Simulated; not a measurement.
## Geometry relaxation of Ta3N (part 1 of 2)

Ta3N (slab, 4 atoms in the cell), computed with DFT PBE, scalar-relativistic, plane waves, PAW, PAW set soft_1, no spin polarisation.

The structure derives from an entry of the Crystallography Open Database. The input holds or restrains some coordinates. Figures and captions count atoms from 1; the log counts them from 0 in places.

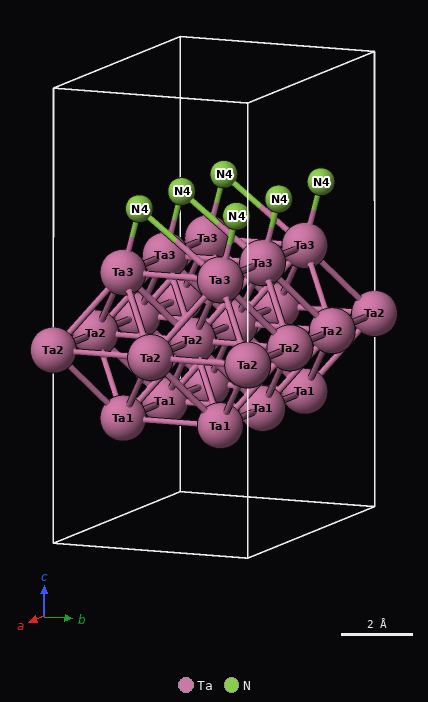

*The starting structure (ball-and-stick view of the 3 × 2 repeat of the cell, with the vacuum cut short, seen slightly off an axis; atoms are numbered from 1 in the order of the input).*

Results in brief:

```csv
quantity,value
outcome,converged under the restraints of the input
electrons treated,44
free energy,−30179.0948 eV
"work function, top face",8.34 eV
"work function, bottom face",4.76 eV
Fermi energy,1.898 eV
gap on the k-point mesh,none (metallic)
final volume,175.45 Å³
work function (upper face),8.34 eV
"largest force (length of the vector) at the end, held atoms and coordinates included",1.559 eV/Å
hardware,"1 thread of Arm Neoverse V1, 24 GiB of memory available, shared host"
wall time,63 s
peak memory,0.39 GiB
```

Notes:

Spin–orbit coupling is left out, which matters for Ta.

Input:
```yaml
crystal:
  lattice:
    - [2.9861803522, 0.0, 0.0]
    - [0.0, 2.9861803522, 0.0]
    - [0.0, 0.0, 19.6753827814]
  atoms:
    - { symbol: Ta, position: [0.5, 0.5, 0.2032997296] }
    - { symbol: Ta, position: [0.0, 0.0, 0.3094166864] }
    - { symbol: Ta, position: [0.5, 0.5, 0.4155132773] }
    - { symbol: "N", position: [0.5, 0.6666666667, 0.5100476516] }
basis:
  ecutwfc: 420
kpoints:
  mp_grid: { grid: [9, 9, 1] }
hamiltonian:
  xc: pbe
  pseudopotentials: { kind: paw, paw: { folder: soft_1 } }
scf:
  occupations: { method: gaussian, width: 0.1 }
output:
  forces: true
  eigenvalues: true
relax:
  adjacent_minimum: "off"
  f_tol: 0.025
  max_steps: 16
  constraints: [{ sites: [0, 1, 2] }, { sites: [3], fix: xy }]
efield:
  axis: 3
  dipole_correction: true
  ramp_width: 0.04
```

Command:
```bash
dft run input.yaml --threads 1 --pin off --max-ram 3072MiB --backend cpu --events-out ev --progress --plain --runs-dir out
```

Log:
```
Engine: dft, aarch64-unknown-linux-gnu
Pseudopotentials: kind: paw
Pseudopotential: Ta, paw, valence charge 13, recommended cutoff 420 eV (normal), [file]
Pseudopotential: N, paw, valence charge 5, recommended cutoff 420 eV (normal), [file]
Functional definition: PBE
  parameter kappa = 0.804
  parameter beta = 0.06672455060314922
  exchange = pbe_x(kappa = kappa, mu = beta*pi^2/3)
  correlation = pbe_c(beta = beta)
Crystal: 4 atoms, lattice volume = 175.451 Å³
Basis set: ecut = 420 eV, 3317 PW (Γ), exchange–correlation on 40×40×270 points (8 copies of the dense FFT grid, shifted against one another)
Bands: 27, of which v1, the nominal top of the filled ones, is band 22 counted from 1 (21 counted from 0)
Symmetry: 2 space group operations
Space group: Pm (ITA 6), of the structure as read, at distance tolerance 5.6e-5 Å
k-points: 25 of 81 (time reversal used)
Non-local potential: Ta, projectors of the file, l = 0: 3, l = 1: 2, l = 2: 2, l = 3: 1
Non-local potential: N, projectors of the file, l = 0: 2, l = 1: 2, l = 2: 1
PAW form: soft (Blöchl's): semilocal exchange-correlation on the pseudo side does not see the compensation charge
PAW one-centre angular grid: Ta, 590 points (default); XC on 64 Gauss nodes
PAW one-centre angular grid: N, 110 points (default); XC on 64 Gauss nodes
Initial density: superposition of atomic densities (neutral atoms: chi_scale 0, normalization atom)
Initial wavefunctions: pseudopotential atomic-orbital guess
Functional: x = pbe(κ = 0.804, μ = 0.2195149727645171), c = pbe(β = 0.06672455060314922)
SCF iter   1: F=—  HF=-30182.691821 eV  |F-HF|=—  |Δ(HF+E_count)|=         —  Δρ=7.83e-2  dr2=7.50e1  ethr=3.10e-3  p=0.000 e·Å  D=2.97e-6 V/Å  ΔV_dip=-0.00 eV  dr2_dipole=4.05e1  V_vac-E_F(+/−)=7.26/7.26 eV  ⟨swp⟩=7.3  Hψ=3215  notcnv=0
efield: sawtooth ramp at fractional position 0.8367 (placed from the atoms, in the widest stretch of the axis that holds none; the zero of the levels goes with the place), width 0.0400; the density the first Hamiltonian is built on has a dipole p = 0.000 e·Å; the dipole correction subtracts the counter field D = 2.97e-6 V/Å, which shifts the + side's vacuum level by -0.00 eV against the − side's; the planar-averaged density in the ramp window peaks in size at 2.8e-6 e/Å³
preconditioner: auto → LDOS  [metal: Δε(μ)=0.056 eV  Ē_g=5.307 eV  σ=0.100 eV  W_gap=0.31  n_scr=24 (ndim 8)  ℏωp=12.5 eV  f_vac=0.517  D(μ)=1.67/eV (n_scr^D=8)  β→1.0]
SCF iter   2: F=—  HF=-30210.325459 eV  |F-HF|=—  |Δ(HF+E_count)|=    2.76e1  Δρ=1.72e-1  dr2=7.91e2  ethr=3.10e-3  p=-0.860 e·Å  D=-8.86e-1 V/Å  ΔV_dip=17.44 eV  dr2_dipole=5.74e2  V_vac-E_F(+/−)=15.57/-1.88 eV  ⟨swp⟩=12.0  Hψ=4001  notcnv=0  defer=19  recentre
SCF iter   3: F=—  HF=-30179.616455 eV  |F-HF|=—  |Δ(HF+E_count)|=    3.07e1  Δρ=3.50e-2  dr2=2.92e1  ethr=3.10e-3  p=-0.087 e·Å  D=-8.93e-2 V/Å  ΔV_dip=1.76 eV  dr2_dipole=1.61e1  V_vac-E_F(+/−)=7.93/6.18 eV  ⟨swp⟩=6.7  Hψ=2826  notcnv=0  defer=4
SCF iter   4: F=—  HF=-30178.983873 eV  |F-HF|=—  |Δ(HF+E_count)|=   6.33e-1  Δρ=2.82e-2  dr2=5.10e0  ethr=3.10e-3  p=-0.086 e·Å  D=-8.90e-2 V/Å  ΔV_dip=1.75 eV  dr2_dipole=6.94e-1  V_vac-E_F(+/−)=8.70/6.94 eV  ⟨swp⟩=5.5  Hψ=1546  notcnv=0  defer=7
SCF iter   5: F=—  HF=-30178.768277 eV  |F-HF|=—  |Δ(HF+E_count)|=   2.16e-1  Δρ=9.38e-3  dr2=9.57e-1  ethr=3.10e-3  p=-0.201 e·Å  D=-2.08e-1 V/Å  ΔV_dip=4.09 eV  dr2_dipole=3.13e-1  V_vac-E_F(+/−)=8.34/4.25 eV  ⟨swp⟩=3.0  Hψ=1299  notcnv=0  defer=3
SCF iter   6: F=—  HF=-30178.756928 eV  |F-HF|=—  |Δ(HF+E_count)|=   1.13e-2  Δρ=5.02e-3  dr2=3.41e-1  ethr=2.18e-3  p=-0.204 e·Å  D=-2.10e-1 V/Å  ΔV_dip=4.14 eV  dr2_dipole=1.47e-1  V_vac-E_F(+/−)=8.39/4.25 eV  ⟨swp⟩=1.7  Hψ=850  notcnv=0  defer=2
SCF iter   7: F=—  HF=-30178.749313 eV  |F-HF|=—  |Δ(HF+E_count)|=   7.61e-3  Δρ=2.50e-3  dr2=7.77e-2  ethr=7.75e-4  p=-0.198 e·Å  D=-2.04e-1 V/Å  ΔV_dip=4.02 eV  dr2_dipole=2.93e-2  V_vac-E_F(+/−)=8.46/4.44 eV  ⟨swp⟩=1.5  Hψ=752  notcnv=0  defer=2
SCF iter   8: F=—  HF=-30178.747202 eV  |F-HF|=—  |Δ(HF+E_count)|=   2.11e-3  Δρ=5.80e-4  dr2=5.54e-3  ethr=1.77e-4  p=-0.190 e·Å  D=-1.96e-1 V/Å  ΔV_dip=3.85 eV  dr2_dipole=2.29e-3  V_vac-E_F(+/−)=8.48/4.63 eV  ⟨swp⟩=1.6  Hψ=793  notcnv=0  defer=2
SCF iter   9: F=—  HF=-30178.747208 eV  |F-HF|=—  |Δ(HF+E_count)|=   6.35e-6  Δρ=1.47e-4  dr2=4.45e-4  ethr=1.26e-5  p=-0.187 e·Å  D=-1.93e-1 V/Å  ΔV_dip=3.79 eV  dr2_dipole=1.88e-4  V_vac-E_F(+/−)=8.48/4.69 eV  ⟨swp⟩=1.9  Hψ=780  notcnv=0  defer=2
SCF iter  10: F=—  HF=-30178.747215 eV  |F-HF|=—  |Δ(HF+E_count)|=   7.01e-6  Δρ=5.56e-5  dr2=7.69e-5  ethr=1.01e-6  p=-0.186 e·Å  D=-1.92e-1 V/Å  ΔV_dip=3.77 eV  dr2_dipole=4.40e-5  V_vac-E_F(+/−)=8.48/4.71 eV  ⟨swp⟩=2.0  Hψ=843  notcnv=0  defer=2
SCF iter  11: F=-30178.747206 eV  HF=-30178.747214 eV  |F-HF|=7.69e-6  |Δ(HF+E_count)|=   1.16e-6  Δρ=1.71e-5  dr2=5.29e-6  ethr=3.55e-8  p=-0.186 e·Å  D=-1.92e-1 V/Å  ΔV_dip=3.77 eV  dr2_dipole=2.72e-6  V_vac-E_F(+/−)=8.48/4.71 eV  ⟨swp⟩=12.5  Hψ=4284  notcnv=0
SCF 1 converged in 11 iterations: F = -30178.747206 eV  dr2 = 5.29e-6
  greatest PAW one-centre occupation: 0.999 electrons in one spin orbital (limit 2), on the Ta atom at site 1 (counted from 0), in its partial waves of l = 0
relax step   1: F+E_penalty+E_count = -30178.74720629 eV  Δ(F+E_penalty+E_count) = +0.000e0 eV  max|allowed force component| = 3.215e0 eV/Å  Δτ_max = 0.0000 Å  (11 SCF iters, dr2 threshold 1.56e-5 eV, accepted)
Initial density: handed on by an earlier stage of this run
Initial wavefunctions: those handed on with the density
SCF iter   1: F=—  HF=-30179.177271 eV  |F-HF|=—  |Δ(HF+E_count)|=         —  Δρ=1.95e-2  dr2=3.19e0  ethr=3.10e-3  p=-0.186 e·Å  D=-1.92e-1 V/Å  ΔV_dip=3.77 eV  dr2_dipole=1.18e0  V_vac-E_F(+/−)=8.65/4.88 eV  ⟨swp⟩=3.3  Hψ=1647  notcnv=0  defer=2
efield: sawtooth ramp at fractional position 0.8367 (handed on by an earlier solve), width 0.0400; the density the first Hamiltonian is built on has a dipole p = -0.186 e·Å; the dipole correction subtracts the counter field D = -1.92e-1 V/Å, which shifts the + side's vacuum level by +3.77 eV against the − side's; the planar-averaged density in the ramp window peaks in size at 1.0e-5 e/Å³
preconditioner: auto → LDOS  [metal: Δε(μ)=0.037 eV  Ē_g=4.509 eV  σ=0.100 eV  W_gap=0.21  n_scr=24 (ndim 8)  ℏωp=12.5 eV  f_vac=0.528  D(μ)=3.60/eV (n_scr^D=12)  β→1.0]
SCF iter   2: F=—  HF=-30179.095011 eV  |F-HF|=—  |Δ(HF+E_count)|=   8.23e-2  Δρ=1.42e-2  dr2=1.45e0  ethr=3.10e-3  p=-0.182 e·Å  D=-1.88e-1 V/Å  ΔV_dip=3.69 eV  dr2_dipole=4.80e-1  V_vac-E_F(+/−)=8.41/4.72 eV  ⟨swp⟩=2.1  Hψ=1101  notcnv=0  defer=4
SCF iter   3: F=—  HF=-30179.054064 eV  |F-HF|=—  |Δ(HF+E_count)|=   4.09e-2  Δρ=3.32e-3  dr2=9.59e-2  ethr=3.10e-3  p=-0.185 e·Å  D=-1.91e-1 V/Å  ΔV_dip=3.76 eV  dr2_dipole=2.36e-2  V_vac-E_F(+/−)=8.49/4.73 eV  ⟨swp⟩=1.9  Hψ=765  notcnv=0  defer=4
SCF iter   4: F=—  HF=-30179.046945 eV  |F-HF|=—  |Δ(HF+E_count)|=   7.12e-3  Δρ=5.86e-4  dr2=1.91e-3  ethr=2.18e-4  p=-0.180 e·Å  D=-1.86e-1 V/Å  ΔV_dip=3.66 eV  dr2_dipole=8.32e-4  V_vac-E_F(+/−)=8.41/4.75 eV  ⟨swp⟩=2.0  Hψ=1077  notcnv=0  defer=2
SCF iter   5: F=—  HF=-30179.046829 eV  |F-HF|=—  |Δ(HF+E_count)|=   1.16e-4  Δρ=2.77e-4  dr2=2.27e-4  ethr=4.33e-6  p=-0.181 e·Å  D=-1.87e-1 V/Å  ΔV_dip=3.67 eV  dr2_dipole=5.78e-5  V_vac-E_F(+/−)=8.42/4.75 eV  ⟨swp⟩=2.3  Hψ=962  notcnv=0  defer=2
SCF iter   6: F=—  HF=-30179.046836 eV  |F-HF|=—  |Δ(HF+E_count)|=   7.29e-6  Δρ=1.03e-4  dr2=2.41e-5  ethr=2.27e-7  p=-0.181 e·Å  D=-1.86e-1 V/Å  ΔV_dip=3.67 eV  dr2_dipole=8.41e-7  V_vac-E_F(+/−)=8.42/4.75 eV  ⟨swp⟩=7.8  Hψ=3436  notcnv=0
SCF iter   7: F=-30179.046839 eV  HF=-30179.046841 eV  |F-HF|=2.58e-6  |Δ(HF+E_count)|=   5.30e-6  Δρ=2.56e-5  dr2=3.82e-6  ethr=5.47e-8  p=-0.181 e·Å  D=-1.86e-1 V/Å  ΔV_dip=3.67 eV  dr2_dipole=8.81e-7  V_vac-E_F(+/−)=8.42/4.75 eV  ⟨swp⟩=5.3  Hψ=2274  notcnv=0
SCF 2 converged in 7 iterations: F = -30179.046839 eV  dr2 = 3.82e-6
relax step   2: F+E_penalty+E_count = -30179.04683881 eV  Δ(F+E_penalty+E_count) = -2.996e-1 eV  max|allowed force component| = 1.425e0 eV/Å  Δτ_max = 0.1252 Å  (7 SCF iters, dr2 threshold 1.00e-4 eV, accepted)
iter 1 solved again at ethr=1.80e-3 eV; its pass at ethr=3.10e-3 eV (dr2=7.91e-1 eV) is discarded
SCF iter   1: F=—  HF=-30179.135122 eV  |F-HF|=—  |Δ(HF+E_count)|=         —  Δρ=1.05e-2  dr2=8.02e-1  ethr=1.80e-3  p=-0.181 e·Å  D=-1.86e-1 V/Å  ΔV_dip=3.67 eV  dr2_dipole=2.60e-1  V_vac-E_F(+/−)=8.49/4.83 eV  ⟨swp⟩=1.0  Hψ=2492  notcnv=0
efield: sawtooth ramp at fractional position 0.8367 (handed on by an earlier solve), width 0.0400; the density the first Hamiltonian is built on has a dipole p = -0.181 e·Å; the dipole correction subtracts the counter field D = -1.86e-1 V/Å, which shifts the + side's vacuum level by +3.67 eV against the − side's; the planar-averaged density in the ramp window peaks in size at 9.8e-6 e/Å³
preconditioner: auto → LDOS  [metal: Δε(μ)=0.068 eV  Ē_g=4.527 eV  σ=0.100 eV  W_gap=0.35  n_scr=24 (ndim 8)  ℏωp=12.5 eV  f_vac=0.532  D(μ)=3.54/eV (n_scr^D=10)  β→1.0]
SCF iter   2: F=—  HF=-30179.095184 eV  |F-HF|=—  |Δ(HF+E_count)|=   3.99e-2  Δρ=5.38e-3  dr2=1.14e-1  ethr=1.80e-3  p=-0.173 e·Å  D=-1.78e-1 V/Å  ΔV_dip=3.51 eV  dr2_dipole=2.80e-2  V_vac-E_F(+/−)=8.27/4.76 eV  ⟨swp⟩=2.2  Hψ=1024  notcnv=0
SCF iter   3: F=—  HF=-30179.090282 eV  |F-HF|=—  |Δ(HF+E_count)|=   4.90e-3  Δρ=1.95e-3  dr2=2.95e-2  ethr=2.58e-4  p=-0.176 e·Å  D=-1.81e-1 V/Å  ΔV_dip=3.56 eV  dr2_dipole=6.83e-3  V_vac-E_F(+/−)=8.33/4.76 eV  ⟨swp⟩=2.0  Hψ=1136  notcnv=0
SCF iter   4: F=—  HF=-30179.088543 eV  |F-HF|=—  |Δ(HF+E_count)|=   1.74e-3  Δρ=3.80e-4  dr2=1.82e-3  ethr=6.70e-5  p=-0.174 e·Å  D=-1.80e-1 V/Å  ΔV_dip=3.54 eV  dr2_dipole=6.88e-4  V_vac-E_F(+/−)=8.31/4.77 eV  ⟨swp⟩=2.0  Hψ=932  notcnv=0
SCF iter   5: F=—  HF=-30179.088446 eV  |F-HF|=—  |Δ(HF+E_count)|=   9.74e-5  Δρ=2.12e-4  dr2=1.36e-4  ethr=4.14e-6  p=-0.175 e·Å  D=-1.80e-1 V/Å  ΔV_dip=3.54 eV  dr2_dipole=1.67e-5  V_vac-E_F(+/−)=8.31/4.77 eV  ⟨swp⟩=2.0  Hψ=955  notcnv=0
SCF iter   6: F=-30179.088436 eV  HF=-30179.088439 eV  |F-HF|=2.56e-6  |Δ(HF+E_count)|=   6.98e-6  Δρ=4.75e-5  dr2=6.59e-6  ethr=2.27e-7  p=-0.174 e·Å  D=-1.80e-1 V/Å  ΔV_dip=3.54 eV  dr2_dipole=1.23e-7  V_vac-E_F(+/−)=8.31/4.77 eV  ⟨swp⟩=6.9  Hψ=3266  notcnv=0
SCF 3 converged in 6 iterations: F = -30179.088436 eV  dr2 = 6.59e-6
relax step   3: F+E_penalty+E_count = -30179.08843649 eV  Δ(F+E_penalty+E_count) = -4.160e-2 eV  max|allowed force component| = 6.718e-1 eV/Å  Δτ_max = 0.0811 Å  (6 SCF iters, dr2 threshold 1.00e-4 eV, accepted)
```
